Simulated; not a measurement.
## Geometry relaxation, with input and output: Sn$_{4}$O$_{11}$ (part 4 of 6)

Continued. System: Sn$_{4}$O$_{11}$ (slab, 30 atoms in the cell). Method: DFT PBE+D3(BJ), scalar-relativistic, plane waves, PAW, no spin polarisation; cutoff 420 eV, 3×2×1 k-mesh, Gaussian smearing of 0.05 eV. The structure derives from an entry of the Crystallography Open Database. The input holds or restrains some coordinates. It belongs to a series of runs on one base structure; here: 2 O3 a cell, donor, over a top O site.

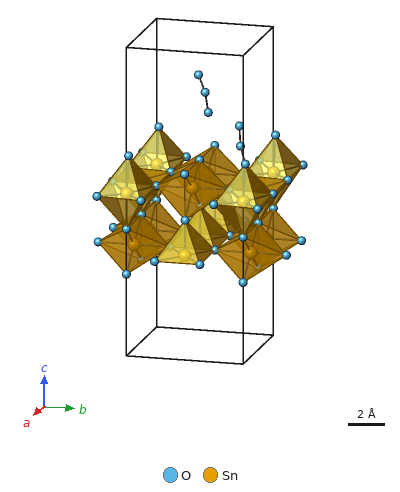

The geometry at step 9 of the log (polyhedral view of the cell of the calculation, with the vacuum cut short, seen slightly off an axis; polyhedra are completed across the faces of the cell).

### Trajectory as extended XYZ, continued
```
30
Lattice="6.4601 0.0000 0.0000 0.0000 6.7789 0.0000 0.0000 0.0000 26.2225" Properties=species:S:1:pos:R:3:forces:R:3 step=4 energy=-60656.67065
O     0.0000    0.0000    8.0000    0.0007  -0.0001   1.0585
O     3.2300    0.0000    8.0000    0.0006  -0.0012   1.0845
Sn    0.0000    3.3894    9.3137   -0.0014  -0.0145   2.3626
Sn    3.2300    3.3894    9.3137   -0.0028  -0.0145   2.3524
Sn    1.6150    0.0000    9.3137   -0.0485   0.0094  -2.9101
Sn    4.8451    0.0000    9.3137    0.0503   0.0043  -2.9172
O     1.6150    2.0758    9.3137   -0.0207   1.1339  -0.7979
O     4.8451    2.0758    9.3137    0.0129   1.1314  -0.7948
O     1.6150    4.7031    9.3137   -0.0156  -1.1343  -0.7809
O     4.8451    4.7031    9.3137    0.0080  -1.1353  -0.7819
O     0.0000    0.0000   10.6273   -0.0327  -0.0245   1.1149
O     3.2300    0.0000   10.6273    0.0070  -0.0023   0.6924
O    -0.0046    3.3842   11.3661   -0.0048   0.0059  -0.0049
O     3.2255    3.3789   11.3588    0.0206   0.0067  -0.0082
Sn   -0.0064   -0.0214   12.6594    0.0253  -0.0100   0.3810
Sn    3.2242   -0.0037   12.6216   -0.0436   0.0641   0.0458
Sn    1.6067    3.3791   12.8332    0.1078  -0.0411  -0.0161
Sn    4.8382    3.3814   12.8335   -0.1175  -0.0592  -0.0158
O     1.6244    5.5022   12.8596    0.0002  -0.0153  -0.0362
O     4.8228    5.5035   12.8612    0.0480  -0.0067   0.0173
O     1.6116    1.2561   12.8522    0.0319   0.0367  -0.0597
O     4.8366    1.2541   12.8793   -0.0252   0.0138  -0.0344
O    -0.0086    3.4115   14.0197   -0.0011  -0.0144   0.1253
O     3.2212    3.3731   14.0071    0.0074  -0.0026   0.0816
O     2.8568    3.1202   18.7863    0.3112   0.1760  -0.1654
O     3.6553    3.6185   17.9038   -0.3780  -0.2347   0.4201
O     3.3445    3.4657   16.6855    0.0952   0.0747  -0.1356
O     6.4158    6.9708   17.3153   -0.1066  -0.5798  -0.6552
O     6.2627    6.4000   16.1870    0.0862   0.6686   0.3816
O     6.7196    7.0966   15.1582   -0.0144  -0.0348  -0.0070
30
Lattice="6.4601 0.0000 0.0000 0.0000 6.7789 0.0000 0.0000 0.0000 26.2225" Properties=species:S:1:pos:R:3:forces:R:3 step=5 energy=-60656.74029
O     0.0000    0.0000    8.0000    0.0012   0.0004   1.0249
O     3.2300    0.0000    8.0000   -0.0007  -0.0002   1.0652
Sn    0.0000    3.3894    9.3137   -0.0045  -0.0116   2.4200
Sn    3.2300    3.3894    9.3137    0.0034  -0.0117   2.3761
Sn    1.6150    0.0000    9.3137   -0.0766   0.0090  -2.8237
Sn    4.8451    0.0000    9.3137    0.0773   0.0036  -2.8322
O     1.6150    2.0758    9.3137   -0.0146   1.1433  -0.8027
O     4.8451    2.0758    9.3137    0.0125   1.1376  -0.8035
O     1.6150    4.7031    9.3137   -0.0106  -1.1432  -0.7882
O     4.8451    4.7031    9.3137    0.0083  -1.1410  -0.7934
O     0.0000    0.0000   10.6273   -0.0334  -0.0287   1.2411
O     3.2300    0.0000   10.6273    0.0260  -0.0149   0.6790
O    -0.0035    3.3851   11.3691   -0.0027   0.0108   0.0416
O     3.2299    3.3810   11.3601    0.0044   0.0162   0.0298
Sn   -0.0011   -0.0188   12.6761   -0.0145   0.0825   0.3165
Sn    3.2269   -0.0018   12.6225    0.0148   0.0650   0.0140
Sn    1.6130    3.3789   12.8376    0.0841  -0.0429  -0.0576
Sn    4.8373    3.3802   12.8402   -0.0849  -0.0515  -0.0677
O     1.6299    5.5006   12.8544   -0.0093  -0.0052  -0.0046
O     4.8270    5.5043   12.8703    0.0317  -0.0255   0.0256
O     1.6190    1.2615   12.8377    0.0611   0.0180  -0.0897
O     4.8371    1.2556   12.8783   -0.0610   0.0353  -0.0674
O    -0.0054    3.4085   14.0291    0.0185  -0.0314   0.1092
O     3.2234    3.3716   14.0202    0.0047   0.0051   0.0293
O     2.8575    3.1125   18.8163    0.1146   0.0609  -0.0660
O     3.6601    3.6181   17.9551   -0.1307  -0.0848   0.2035
O     3.3679    3.4907   16.7248    0.0393   0.0434  -0.0330
O     6.4294    6.8662   17.2392   -0.4857  -0.6879  -1.0010
O     6.1281    6.4668   16.0624    0.8118   1.0993   0.6377
O     6.7829    7.1491   15.0971   -0.3884  -0.4547   0.0209
30
Lattice="6.4601 0.0000 0.0000 0.0000 6.7789 0.0000 0.0000 0.0000 26.2225" Properties=species:S:1:pos:R:3:forces:R:3 step=6 energy=-60656.81891
O     0.0000    0.0000    8.0000    0.0022   0.0013   0.9798
O     3.2300    0.0000    8.0000   -0.0009   0.0017   1.0333
Sn    0.0000    3.3894    9.3137   -0.0062  -0.0031   2.4509
Sn    3.2300    3.3894    9.3137    0.0052  -0.0044   2.3597
Sn    1.6150    0.0000    9.3137   -0.1006   0.0073  -2.7120
Sn    4.8451    0.0000    9.3137    0.1023   0.0011  -2.7251
O     1.6150    2.0758    9.3137   -0.0104   1.1499  -0.8107
O     4.8451    2.0758    9.3137    0.0086   1.1424  -0.8124
O     1.6150    4.7031    9.3137   -0.0076  -1.1480  -0.8039
O     4.8451    4.7031    9.3137    0.0058  -1.1443  -0.8104
O     0.0000    0.0000   10.6273   -0.0565  -0.0328   1.3103
O     3.2300    0.0000   10.6273    0.0409  -0.0384   0.5631
O    -0.0038    3.3897   11.3699   -0.0099   0.0144   0.0254
O     3.2312    3.3866   11.3581    0.0032   0.0311   0.0385
Sn   -0.0026   -0.0084   12.6918   -0.0575   0.0351   0.0858
Sn    3.2246   -0.0010   12.6191    0.0339  -0.0049  -0.0055
Sn    1.6172    3.3805   12.8331   -0.0070  -0.0166  -0.0369
Sn    4.8344    3.3815   12.8375    0.0217  -0.0177  -0.0442
O     1.6279    5.5007   12.8438    0.0062   0.0069   0.0188
O     4.8244    5.5051   12.8768    0.0477   0.0129   0.0270
O     1.6258    1.2691   12.7987    0.0246   0.0086  -0.0282
O     4.8254    1.2624   12.8557   -0.0069   0.0142  -0.0425
O    -0.0033    3.3898   14.0320    0.0045  -0.0140   0.0333
O     3.2239    3.3733   14.0228   -0.0104   0.0014   0.0495
O     2.8527    3.1009   18.8573    0.0909   0.0473  -0.0232
O     3.6555    3.6392   18.0193   -0.1234  -0.0791   0.1101
O     3.3858    3.5229   16.7814    0.0522   0.0523  -0.0157
O     6.3371    6.7401   17.1143   -0.3171  -0.4384  -0.7400
O     6.0574    6.4165   15.9238    0.4997   0.6632   0.4758
O     6.7762    7.1111   14.9979   -0.2355  -0.2494   0.0493
30
Lattice="6.4601 0.0000 0.0000 0.0000 6.7789 0.0000 0.0000 0.0000 26.2225" Properties=species:S:1:pos:R:3:forces:R:3 step=8 energy=-60656.89673
O     0.0000    0.0000    8.0000    0.0006   0.0061   0.9732
O     3.2300    0.0000    8.0000    0.0005   0.0069   1.0241
Sn    0.0000    3.3894    9.3137    0.0065   0.0338   2.4757
Sn    3.2300    3.3894    9.3137   -0.0046   0.0351   2.3945
Sn    1.6150    0.0000    9.3137   -0.0971  -0.0094  -2.6833
Sn    4.8451    0.0000    9.3137    0.0982  -0.0110  -2.6968
O     1.6150    2.0758    9.3137    0.0006   1.1560  -0.7932
O     4.8451    2.0758    9.3137    0.0023   1.1563  -0.7877
O     1.6150    4.7031    9.3137   -0.0077  -1.1501  -0.8306
O     4.8451    4.7031    9.3137    0.0107  -1.1514  -0.8259
O     0.0000    0.0000   10.6273   -0.0403  -0.0325   1.2661
O     3.2300    0.0000   10.6273    0.0337  -0.0527   0.4845
O     0.0028    3.4090   11.3721   -0.0404   0.0011  -0.0231
O     3.2308    3.4175   11.3619    0.0237  -0.0029  -0.0172
Sn   -0.0032    0.0106   12.6912    0.0231   0.0420  -0.0404
Sn    3.2278    0.0060   12.6165   -0.0245  -0.0013   0.0054
Sn    1.6229    3.3928   12.8346    0.0128  -0.0279   0.0478
Sn    4.8400    3.3944   12.8326   -0.0125  -0.0193   0.0243
O     1.6297    5.5130   12.8562    0.0111  -0.0104  -0.0031
O     4.8293    5.5174   12.8868    0.0078   0.0089   0.0199
O     1.6328    1.2825   12.7810    0.0295  -0.0041  -0.0214
O     4.8227    1.2796   12.8119   -0.0099  -0.0029   0.0004
O     0.0002    3.3767   14.0354    0.0000   0.0094  -0.0069
O     3.2324    3.3718   14.0324   -0.0093   0.0152  -0.0203
O     2.9318    3.1676   18.8964    0.0648   0.0375  -0.0344
O     3.7305    3.7896   18.1162   -0.0588  -0.0517   0.0737
O     3.4845    3.7627   16.8682    0.0043   0.0423  -0.0168
O     6.0854    6.5143   16.9645   -0.0653  -0.0594  -0.0652
O     5.8306    6.4273   15.7509    0.1368   0.0915  -0.0678
O     6.7506    7.0320   14.9361   -0.0958  -0.0548   0.1443
30
Lattice="6.4601 0.0000 0.0000 0.0000 6.7789 0.0000 0.0000 0.0000 26.2225" Properties=species:S:1:pos:R:3:forces:R:3 step=9 energy=-60656.91048
O     0.0000    0.0000    8.0000    0.0003   0.0062   0.9776
O     3.2300    0.0000    8.0000   -0.0006   0.0076   1.0226
Sn    0.0000    3.3894    9.3137   -0.0001   0.0385   2.4870
Sn    3.2300    3.3894    9.3137    0.0003   0.0393   2.4186
Sn    1.6150    0.0000    9.3137   -0.0888  -0.0132  -2.6920
Sn    4.8451    0.0000    9.3137    0.0885  -0.0114  -2.7007
O     1.6150    2.0758    9.3137    0.0011   1.1555  -0.7883
O     4.8451    2.0758    9.3137   -0.0003   1.1528  -0.7904
O     1.6150    4.7031    9.3137   -0.0066  -1.1502  -0.8315
O     4.8451    4.7031    9.3137    0.0075  -1.1465  -0.8316
O     0.0000    0.0000   10.6273   -0.0209  -0.0291   1.2471
O     3.2300    0.0000   10.6273    0.0306  -0.0531   0.4973
O    -0.0006    3.4119   11.3718    0.0023  -0.0091  -0.0032
O     3.2319    3.4196   11.3633    0.0047  -0.0039  -0.0124
Sn    0.0013    0.0155   12.6881   -0.0008   0.0076   0.0611
Sn    3.2299    0.0062   12.6174    0.0308  -0.0334  -0.0024
Sn    1.6230    3.3932   12.8382   -0.0043   0.0053   0.0366
Sn    4.8408    3.3963   12.8357   -0.0086  -0.0045   0.0027
O     1.6327    5.5133   12.8609   -0.0035   0.0175  -0.0214
O     4.8334    5.5210   12.8927   -0.0113  -0.0086  -0.0083
O     1.6378    1.2831   12.7855   -0.0055   0.0024  -0.0060
O     4.8253    1.2811   12.8065   -0.0084   0.0150   0.0142
O    -0.0001    3.3778   14.0381    0.0166  -0.0049  -0.0267
O     3.2331    3.3715   14.0352    0.0003   0.0106  -0.0039
O     2.9836    3.2431   18.9055    0.1308   0.0825  -0.0725
O     3.8064    3.8563   18.1437   -0.1946  -0.0906  -0.1697
O     3.5089    3.9535   16.9031    0.0592   0.0325   0.2346
O     5.9256    6.4172   16.9269   -0.0770  -0.0146  -0.2140
O     5.7206    6.4234   15.6992    0.2975   0.1138   0.0687
O     6.7318    6.9809   14.9562   -0.2398  -0.1141   0.1062
30
Lattice="6.4601 0.0000 0.0000 0.0000 6.7789 0.0000 0.0000 0.0000 26.2225" Properties=species:S:1:pos:R:3:forces:R:3 step=10 energy=-60656.90573 accepted=F
O     0.0000    0.0000    8.0000    0.0004   0.0058   0.9745
O     3.2300    0.0000    8.0000   -0.0005   0.0072   1.0197
Sn    0.0000    3.3894    9.3137    0.0018   0.0366   2.5008
Sn    3.2300    3.3894    9.3137   -0.0009   0.0378   2.4088
Sn    1.6150    0.0000    9.3137   -0.0915  -0.0124  -2.6792
Sn    4.8451    0.0000    9.3137    0.0915  -0.0109  -2.6906
O     1.6150    2.0758    9.3137    0.0056   1.1551  -0.7918
O     4.8451    2.0758    9.3137   -0.0036   1.1528  -0.7927
O     1.6150    4.7031    9.3137   -0.0047  -1.1498  -0.8329
O     4.8451    4.7031    9.3137    0.0068  -1.1467  -0.8322
O     0.0000    0.0000   10.6273   -0.0281  -0.0256   1.2534
O     3.2300    0.0000   10.6273    0.0352  -0.0529   0.4825
O     0.0004    3.4093   11.3721   -0.0047  -0.0034  -0.0147
O     3.2324    3.4200   11.3626    0.0041  -0.0041   0.0150
Sn    0.0002    0.0182   12.6896    0.0198   0.0006   0.0100
Sn    3.2304    0.0045   12.6170    0.0042  -0.0334  -0.0045
Sn    1.6250    3.3938   12.8394   -0.0324   0.0077   0.0187
Sn    4.8403    3.3960   12.8353    0.0304   0.0061  -0.0028
O     1.6313    5.5145   12.8570    0.0045  -0.0060  -0.0154
O     4.8335    5.5201   12.8918   -0.0106   0.0042  -0.0259
O     1.6392    1.2835   12.7838   -0.0052   0.0071   0.0108
O     4.8227    1.2823   12.8072   -0.0039  -0.0017   0.0100
O     0.0009    3.3745   14.0362    0.0024   0.0029  -0.0124
O     3.2345    3.3758   14.0371   -0.0111   0.0025   0.0084
O     2.9888    3.3072   18.9077    0.4488   0.1548  -0.0856
O     3.8595    3.8232   18.1219   -0.8961  -0.0871  -0.6299
O     3.4605    4.0941   16.9193    0.4337  -0.0476   0.6753
O     5.8566    6.3656   16.8915   -0.0354   0.0061  -0.2601
O     5.6901    6.3796   15.6581    0.2564   0.0999   0.1517
O     6.7106    6.9659   14.9497   -0.2120  -0.1022   0.1247
30
Lattice="6.4601 0.0000 0.0000 0.0000 6.7789 0.0000 0.0000 0.0000 26.2225" Properties=species:S:1:pos:R:3:forces:R:3 step=11 energy=-60656.91622
O     0.0000    0.0000    8.0000    0.0004   0.0050   0.9769
O     3.2300    0.0000    8.0000   -0.0006   0.0065   1.0223
Sn    0.0000    3.3894    9.3137    0.0005   0.0308   2.4866
Sn    3.2300    3.3894    9.3137   -0.0004   0.0318   2.4140
Sn    1.6150    0.0000    9.3137   -0.0904  -0.0102  -2.6889
Sn    4.8451    0.0000    9.3137    0.0903  -0.0088  -2.6987
O     1.6150    2.0758    9.3137    0.0024   1.1548  -0.7928
O     4.8451    2.0758    9.3137   -0.0017   1.1521  -0.7945
O     1.6150    4.7031    9.3137   -0.0060  -1.1505  -0.8277
O     4.8451    4.7031    9.3137    0.0068  -1.1470  -0.8277
O     0.0000    0.0000   10.6273   -0.0246  -0.0249   1.2534
O     3.2300    0.0000   10.6273    0.0320  -0.0496   0.4969
O    -0.0006    3.4065   11.3716    0.0005  -0.0052  -0.0027
O     3.2318    3.4150   11.3631    0.0040   0.0000  -0.0055
Sn    0.0007    0.0140   12.6889    0.0043   0.0128   0.0347
Sn    3.2298    0.0027   12.6174    0.0205  -0.0213  -0.0076
Sn    1.6228    3.3912   12.8386   -0.0082  -0.0001   0.0307
Sn    4.8402    3.3939   12.8351    0.0006  -0.0057   0.0043
O     1.6314    5.5110   12.8542    0.0009   0.0122  -0.0111
O     4.8337    5.5180   12.8868   -0.0123  -0.0061  -0.0040
O     1.6381    1.2807   12.7899   -0.0050  -0.0012  -0.0045
O     4.8238    1.2786   12.8130   -0.0044   0.0093   0.0091
O    -0.0004    3.3780   14.0372    0.0110  -0.0046  -0.0209
O     3.2330    3.3740   14.0355    0.0002   0.0094  -0.0038
O     3.0078    3.2556   18.8835    0.0902   0.0556  -0.0479
O     3.8149    3.8792   18.1153   -0.1416  -0.0610  -0.1540
O     3.4802    4.0212   16.8895    0.0428   0.0308   0.1882
O     5.9143    6.4028   16.9203   -0.0533  -0.0108  -0.1599
O     5.7181    6.4079   15.6923    0.2349   0.0897   0.0438
O     6.7273    6.9728   14.9560   -0.1937  -0.0938   0.0912
30
Lattice="6.4601 0.0000 0.0000 0.0000 6.7789 0.0000 0.0000 0.0000 26.2225" Properties=species:S:1:pos:R:3:forces:R:3 step=13 energy=-60656.93624
O     0.0000    0.0000    8.0000    0.0001   0.0036   0.9773
O     3.2300    0.0000    8.0000   -0.0004   0.0048   1.0269
Sn    0.0000    3.3894    9.3137    0.0039   0.0214   2.5019
Sn    3.2300    3.3894    9.3137   -0.0028   0.0235   2.4207
Sn    1.6150    0.0000    9.3137   -0.0946  -0.0067  -2.6936
Sn    4.8451    0.0000    9.3137    0.0945  -0.0067  -2.7055
O     1.6150    2.0758    9.3137    0.0063   1.1557  -0.7966
O     4.8451    2.0758    9.3137   -0.0040   1.1532  -0.7962
O     1.6150    4.7031    9.3137   -0.0048  -1.1526  -0.8215
O     4.8451    4.7031    9.3137    0.0072  -1.1498  -0.8206
O     0.0000    0.0000   10.6273   -0.0272  -0.0160   1.2645
O     3.2300    0.0000   10.6273    0.0363  -0.0412   0.4840
O     0.0005    3.3991   11.3729   -0.0039  -0.0011  -0.0107
O     3.2322    3.4107   11.3642    0.0004  -0.0029   0.0027
Sn    0.0012    0.0132   12.6899   -0.0018   0.0058  -0.0111
Sn    3.2310   -0.0016   12.6161    0.0034  -0.0135   0.0164
Sn    1.6234    3.3892   12.8427   -0.0182   0.0035   0.0096
Sn    4.8403    3.3909   12.8345    0.0185   0.0057   0.0137
O     1.6306    5.5090   12.8457    0.0023  -0.0014   0.0038
O     4.8353    5.5143   12.8784   -0.0085   0.0069  -0.0031
O     1.6397    1.2782   12.7970   -0.0045   0.0037  -0.0026
O     4.8226    1.2760   12.8244   -0.0012   0.0004  -0.0083
O    -0.0010    3.3793   14.0389    0.0058   0.0000  -0.0213
O     3.2345    3.3807   14.0381   -0.0027  -0.0060   0.0019
O     2.9934    3.2752   18.7593    0.0424   0.0169  -0.0222
O     3.7974    3.8914   17.9860   -0.1343   0.0210  -0.2630
O     3.3707    4.2274   16.8249    0.0720  -0.0058   0.2441
O     5.9379    6.3504   16.9114   -0.0094  -0.0131  -0.0479
O     5.7502    6.3392   15.6844    0.0850   0.0245   0.0043
O     6.7151    6.9713   14.9545   -0.0596  -0.0338   0.0521
30
Lattice="6.4601 0.0000 0.0000 0.0000 6.7789 0.0000 0.0000 0.0000 26.2225" Properties=species:S:1:pos:R:3:forces:R:3 step=14 energy=-60656.93236 accepted=F
O     0.0000    0.0000    8.0000    0.0003   0.0032   0.9800
O     3.2300    0.0000    8.0000   -0.0002   0.0041   1.0272
Sn    0.0000    3.3894    9.3137    0.0024   0.0187   2.4969
Sn    3.2300    3.3894    9.3137   -0.0022   0.0205   2.4209
Sn    1.6150    0.0000    9.3137   -0.0930  -0.0055  -2.6967
Sn    4.8451    0.0000    9.3137    0.0934  -0.0054  -2.7068
O     1.6150    2.0758    9.3137    0.0065   1.1571  -0.7970
O     4.8451    2.0758    9.3137   -0.0057   1.1542  -0.7976
O     1.6150    4.7031    9.3137   -0.0040  -1.1540  -0.8192
O     4.8451    4.7031    9.3137    0.0049  -1.1507  -0.8190
O     0.0000    0.0000   10.6273   -0.0259  -0.0147   1.2634
O     3.2300    0.0000   10.6273    0.0283  -0.0408   0.4933
O    -0.0006    3.3979   11.3724    0.0018   0.0021  -0.0040
O     3.2316    3.4087   11.3646   -0.0011   0.0050   0.0074
Sn    0.0000    0.0143   12.6895    0.0006   0.0053  -0.0040
Sn    3.2295   -0.0021   12.6167    0.0020  -0.0021   0.0052
Sn    1.6222    3.3900   12.8428   -0.0095   0.0045   0.0015
Sn    4.8396    3.3918   12.8347    0.0154   0.0045   0.0123
O     1.6288    5.5094   12.8461    0.0105  -0.0035  -0.0041
O     4.8342    5.5151   12.8757   -0.0071  -0.0023  -0.0006
O     1.6385    1.2790   12.7994   -0.0063  -0.0035  -0.0032
O     4.8208    1.2765   12.8235    0.0106   0.0001   0.0015
O    -0.0016    3.3810   14.0381   -0.0059   0.0032  -0.0094
O     3.2335    3.3803   14.0385   -0.0141  -0.0058   0.0230
O     3.0163    3.3027   18.7087    0.4095   0.0932  -0.1683
O     3.8214    3.8430   17.8769   -1.0470   0.3128  -0.6910
O     3.2843    4.4070   16.8278    0.6179  -0.3779   0.7841
O     5.9398    6.3088   16.9052    0.0085  -0.0148  -0.0666
O     5.7666    6.2923   15.6765    0.0735   0.0169   0.0281
O     6.7133    6.9627   14.9584   -0.0654  -0.0266   0.0324
```

Time and hardware: the PBE+D3(BJ) relaxation behind this (30 atoms in its input) needed 18 min (wall time) on 4 threads of Intel Xeon Platinum 8488C (Sapphire Rapids), with a peak memory of 2.9 GiB. The command was `dft run input.yaml --threads 4 --pin off --max-ram 10240MiB --backend cpu --events-out ev --progress --plain --runs-dir out`. The host was shared, so the time is rough. The program was a development build.
